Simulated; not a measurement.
Single-point calculation, with input and output: ZrS2

ZrS2 (3 atoms in the cell), computed with DFT, r2SCAN, PAW with the program's default frozen-core files, scalar-relativistic; levels and slopes about the band extrema at the converged density, no spin polarisation.

The structure derives from a Materials Project entry.

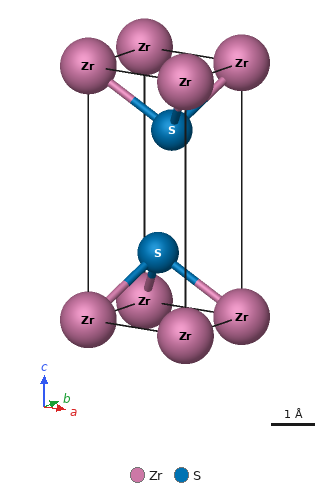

The structure as given in the input (ball-and-stick view of the cell of the calculation, seen slightly off an axis). Near neighbours in the crystal (not all of them lie inside the picture): Zr has 6 S at 2.57 Å; S has 3 Zr at 2.57 Å.

### Input file
```yaml
crystal:
  lattice:
    - [3.69105296094, 0.0, 0.0]
    - [-1.84552648047, 3.19654563089, 0.0]
    - [0.0, 0.0, 6.09594788069]
  atoms:
    - { symbol: Zr, position: [0.0, 0.0, 0.0] }
    - { symbol: S, position: [0.666666666667, 0.333333333333, 0.764323710432] }
    - { symbol: S, position: [0.333333333333, 0.666666666667, 0.235676289568] }
kpoints:
  mp_grid: { grid: [8, 8, 4] }
scf:
  occupations: { method: fixed }
hamiltonian:
  xc: r2scan
  pseudopotentials: { kind: paw }
output:
  eigenstates:
    kpoints:
      - [0.0, -0.5, -0.5]
      - [0.002937247, -0.501468623, -0.5]
      - [0.005874493, -0.502937247, -0.5]
      - [0.011748986, -0.505874493, -0.5]
      - [0.0, -0.49745627, -0.5]
      - [0.0, -0.49491254, -0.5]
      - [0.0, -0.489825079, -0.5]
      - [0.0, -0.5, -0.495148999]
      - [0.0, -0.5, -0.490297998]
      - [0.0, -0.5, -0.480595995]
      - [0.002076947, -0.499239785, -0.5]
      - [0.004153894, -0.498479569, -0.5]
      - [0.008307788, -0.496959139, -0.5]
      - [0.002076947, -0.501038474, -0.496569824]
      - [0.004153894, -0.502076947, -0.493139648]
      - [0.008307788, -0.504153894, -0.486279297]
      - [0.0, -0.498201311, -0.496569824]
      - [0.0, -0.496402622, -0.493139648]
      - [0.0, -0.492805245, -0.486279297]
      - [0.00169582, -0.499379287, -0.497199273]
      - [0.00339164, -0.498758574, -0.494398546]
      - [0.006783281, -0.497517147, -0.488797093]
      - [0.0, 0.0, -0.5]
      - [0.002937247, -0.001468623, -0.5]
      - [0.005874493, -0.002937247, -0.5]
      - [0.011748986, -0.005874493, -0.5]
      - [0.0, 0.00254373, -0.5]
      - [0.0, 0.00508746, -0.5]
      - [0.0, 0.010174921, -0.5]
      - [0.0, 0.0, -0.495148999]
      - [0.0, 0.0, -0.490297998]
      - [0.0, 0.0, -0.480595995]
      - [0.002076947, 0.000760215, -0.5]
      - [0.004153894, 0.001520431, -0.5]
      - [0.008307788, 0.003040861, -0.5]
      - [0.002076947, -0.001038474, -0.496569824]
      - [0.004153894, -0.002076947, -0.493139648]
      - [0.008307788, -0.004153894, -0.486279297]
      - [0.0, 0.001798689, -0.496569824]
      - [0.0, 0.003597378, -0.493139648]
      - [0.0, 0.007194755, -0.486279297]
      - [0.00169582, 0.000620713, -0.497199273]
      - [0.00339164, 0.001241426, -0.494398546]
      - [0.006783281, 0.002482853, -0.488797093]
      - [0.073297378, 0.073297286, -1.2e-08]
      - [0.076234625, 0.071828663, -1.2e-08]
      - [0.079171871, 0.070360039, -1.2e-08]
      - [0.085046365, 0.067422793, -1.2e-08]
      - [0.070360132, 0.074765909, -1.2e-08]
      - [0.067422885, 0.076234533, -1.2e-08]
      - [0.061548392, 0.079171779, -1.2e-08]
      - [0.073297378, 0.075841016, -1.2e-08]
      - [0.073297378, 0.078384746, -1.2e-08]
      - [0.073297378, 0.083472207, -1.2e-08]
      - [0.073297378, 0.070753556, -1.2e-08]
      - [0.073297378, 0.068209826, -1.2e-08]
      - [0.073297378, 0.063122365, -1.2e-08]
      - [0.073297378, 0.073297286, 0.004850989]
      - [0.073297378, 0.073297286, 0.00970199]
      - [0.073297378, 0.073297286, 0.019403993]
      - [0.073297378, 0.073297286, -0.004851013]
      - [0.073297378, 0.073297286, -0.009702014]
      - [0.073297378, 0.073297286, -0.019404017]
      - [0.075374325, 0.074057501, -1.2e-08]
      - [0.077451272, 0.074817717, -1.2e-08]
      - [0.081605166, 0.076338147, -1.2e-08]
      - [0.071220431, 0.072537071, -1.2e-08]
      - [0.069143484, 0.071776855, -1.2e-08]
      - [0.06498959, 0.070256425, -1.2e-08]
      - [0.075374325, 0.070460124, -1.2e-08]
      - [0.077451272, 0.067622961, -1.2e-08]
      - [0.081605166, 0.061948637, -1.2e-08]
      - [0.071220431, 0.076134448, -1.2e-08]
      - [0.069143484, 0.078971611, -1.2e-08]
      - [0.06498959, 0.084645936, -1.2e-08]
      - [0.075374325, 0.072258813, 0.003430164]
      - [0.077451272, 0.071220339, 0.00686034]
      - [0.081605166, 0.069143392, 0.013720691]
      - [0.071220431, 0.07433576, -0.003430188]
      - [0.069143484, 0.075374233, -0.006860364]
      - [0.06498959, 0.07745118, -0.013720715]
      - [0.073297378, 0.075095975, 0.003430164]
      - [0.073297378, 0.076894664, 0.00686034]
      - [0.073297378, 0.080492041, 0.013720691]
      - [0.073297378, 0.071498597, -0.003430188]
      - [0.073297378, 0.069699908, -0.006860364]
      - [0.073297378, 0.066102531, -0.013720715]
    de_dk: true
    e_range: [-3, 4.373563333536]
checkpoint:
  read: ck
```

Hardware: 1 thread of Intel Xeon (Granite Rapids), 64 GiB of memory available, shared host.

Launched with:
```bash
dft run input.yaml --threads 1 --pin off --max-ram 3072MiB --backend cpu --events-out ev --progress --plain --runs-dir out
```

### What the program printed
```
Engine: dft, x86_64-unknown-linux-gnu
Pseudopotentials: kind: paw
Pseudopotential: Zr, paw, valence charge 12, recommended cutoff 500 eV (meta_gga), Zr.paw
Pseudopotential: S, paw, valence charge 6, recommended cutoff 500 eV (meta_gga), S.paw
Functional definition: r2SCAN
  parameter k0 = 0.174
  parameter k1 = 0.065
  parameter a1 = 4.9479
  exchange = r2scan_x(k0 = k0, k1 = k1, a1 = a1)
  correlation = r2scan_c
Crystal: 3 atoms, lattice volume = 71.924 Å³
Basis set: ecut = 500 eV, 1811 PW (Γ), exchange–correlation on 108×108×180 points (64 copies of the dense FFT grid, shifted against one another)
Bands: 16, of which v1, the nominal top of the filled ones, is band 12 counted from 1 (11 counted from 0)
Symmetry: 12 space group operations
Space group: P-3m1 (ITA 164), of the structure as read, at distance tolerance 4.2e-5 Å
k-points: 35 of 256
Non-local potential: Zr, projectors of the file, l = 0: 3, l = 1: 2, l = 2: 2, l = 3: 2
Non-local potential: S, projectors of the file, l = 0: 2, l = 1: 2, l = 2: 2
PAW form: soft (Blöchl's): semilocal exchange-correlation on the pseudo side does not see the compensation charge
PAW frozen core: Zr, regenerated for the run's functional (the file was generated under x = pbe(κ = 0.804, μ = 0.2195149727645171), c = pbe(β = 0.06672455060314922))
PAW frozen core: S, regenerated for the run's functional (the file was generated under x = pbe(κ = 0.804, μ = 0.2195149727645171), c = pbe(β = 0.06672455060314922))
PAW one-centre angular grid: Zr, 590 points (default); XC on 160 Gauss nodes
PAW one-centre angular grid: S, 302 points (default); XC on 160 Gauss nodes
Initial density: read from a saved state, or passed on in memory by an earlier SCF of this step, an earlier step, the calling program or the single point that the run made first
Stability of the state it starts from, as read at its close in the unpolarized treatment: not read negative (Ritz values of 1 − χ₀K, real part plus size of imaginary part, from 0.94 to 0.99, by its mixing steps under the symmetry group of the SCF that read it)
Initial wavefunctions: pseudopotential atomic-orbital guess
Functional: x = r2scan, c = r2scan; τ floored in thin density (d = 2e-4 eV/Å³)
iter 1 solved again at ethr=1.06e-7 eV; its pass at ethr=3.10e-3 eV (dr2=2.54e-5 eV) is discarded
SCF iter   1: F=—  HF=-6012.045804 eV  |F-HF|=—  |Δ(HF+E_count)|=         —  Δρ=4.43e-7  dr2=1.24e-10  dr2_τ=9.67e-12  ethr=1.06e-7  ⟨swp⟩=3.3  Hψ=4415  notcnv=0  defer=70
eigensolver tolerance schedule: the retry pair's looser diagonalisation over-reported the residual by 205068.04 of it (diagonalisation noise at an unbounded share of the residual, at the tolerance the schedule requests for it); recorded, not acted on — ethr = c·dr2/N_el stays at c = 1.0e-1
preconditioner: auto → Resta (q_TF=auto, 2.272 Å⁻¹)  ε∞=5.5  [insulator: Δε(μ)=1.372 eV  Ē_g=8.247 eV  n_scr=22 (ndim 8)  ℏωp=17.5 eV  f_vac=0.035  ε∞_Penn≈5.5]
SCF iter   2: F=—  HF=-6012.045803 eV  |F-HF|=—  |Δ(HF+E_count)|=   4.39e-7  Δρ=2.63e-7  dr2=7.54e-11  dr2_τ=1.30e-11  ethr=1.00e-12  ⟨swp⟩=3.7  Hψ=1474  notcnv=0  defer=28
SCF iter   3: F=—  HF=-6012.045803 eV  |F-HF|=—  |Δ(HF+E_count)|=  1.00e-11  Δρ=1.64e-7  dr2=2.16e-11  dr2_τ=1.33e-12  ethr=1.00e-12  ⟨swp⟩=1.0  Hψ=560  notcnv=0  defer=28
SCF iter   4: F=-6012.045803 eV  HF=-6012.045803 eV  |F-HF|=1.82e-12  |Δ(HF+E_count)|=  2.73e-12  Δρ=6.38e-8  dr2=3.29e-12  dr2_τ=2.93e-13  ethr=1.00e-12  ⟨swp⟩=4.9  Hψ=1762  notcnv=0
SCF 1 converged in 4 iterations: F = -6012.045803 eV  dr2 = 3.29e-12
  greatest PAW one-centre occupation: 0.988 electrons in one spin orbital (limit 2), on the Zr atom at site 0 (counted from 0), in its partial waves of l = 1
NSCF: frozen V_eff on 87 k-points
SCF converged after 4 iterations
Free energy (F): -6012.045803 eV
Harris-Foulkes:  -6012.045803 eV  (|F-HF|=1.82e-12)
Internal energy: -6012.045803 eV  (E = F + TS)
E sigma→0 (E₀):  -6012.045803 eV
Fermi energy:    6.073902 eV
--- Per-component energies (eV) ---
  E_band       = -198.813221
  E_kinetic    = 544.877655
  E_local      = -1405.046159  (includes V_loc(G=0)·N_el)
  E_nonlocal   = 133.475960
  E_hartree    = 498.635723
  E_xc         = -340.077948
  E_vxc        = -400.933392  (∫ρ·V_xc dr)
  E_paw        = -4188.959629  (= ΣΔE_a)
  E_vpaw       = -89.690452  (= ΣTr[D̂ρ^β])
  E_aug_tail   = 0.000012  (compensation charges beyond the density's cutoff)
  E_vtau       = 21.231732  (kinetic-family band-sum trace: ∫τ·v_τ [+ j·A + Jᵃ·Aᵃ] dr)
  E_ewald      = -1254.567142
  E_core_change = -0.384275  (= ΣΔE_core)
  E_smearing   = -0.000000  (= −TS)
  E_closure    = 0.000000  (closes the sum)
  Σ components = -6012.045803   (vs F -6012.045803, Δ=0.00e0)
--- Band table (eV; the first three rows and the last of 35) ---
  k-point 0: bands = ["-44.5523", "-21.8975", "-21.7484", "-21.7484", "-7.0087", "-5.5784", "1.8469", "3.2123", "3.2123", "5.9883", "5.9883", "6.0039", "8.0031", "8.0031", "8.9065", "11.4620"]
  k-point 1: bands = ["-44.5523", "-21.8977", "-21.7484", "-21.7484", "-6.9312", "-5.7028", "2.2056", "3.2247", "3.2247", "5.3044", "5.9439", "5.9439", "7.9916", "7.9916", "9.1283", "11.5909"]
  k-point 2: bands = ["-44.5524", "-21.8979", "-21.7485", "-21.7485", "-6.8366", "-5.8427", "2.7281", "3.2374", "3.2374", "4.5246", "5.9002", "5.9002", "7.9798", "7.9798", "9.2610", "11.7268"]
  k-point 34: bands = ["-44.5319", "-21.9565", "-21.8856", "-21.8327", "-5.8562", "-5.6597", "2.3450", "2.6742", "3.3770", "3.9700", "4.2219", "4.6451", "8.5319", "9.4364", "9.5811", "11.5168"]
```

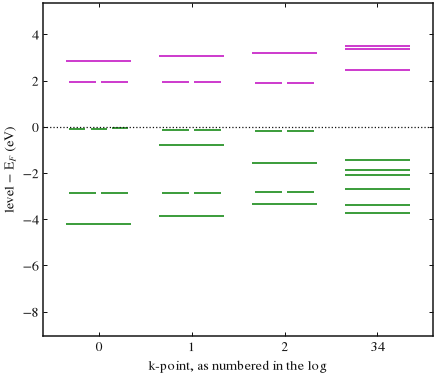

Kohn–Sham levels near the Fermi level (dotted) at the few k-points that the log prints; levels within 0.02 eV of each other stand side by side. Among these points the highest filled and lowest empty levels are 1.98 eV apart; the gap on the full mesh, 1.37 eV, has an edge at a point that isn't printed.

### Summary

```csv
quantity,value
outcome,converged
space group (tolerance 0.01 Å),P-3m1 (164)
electrons treated,24
free energy,−6012.0458 eV
Fermi energy,6.074 eV
gap on the k-point mesh,1.37 eV
wall time,5.7 s
peak memory,0.48 GiB
```
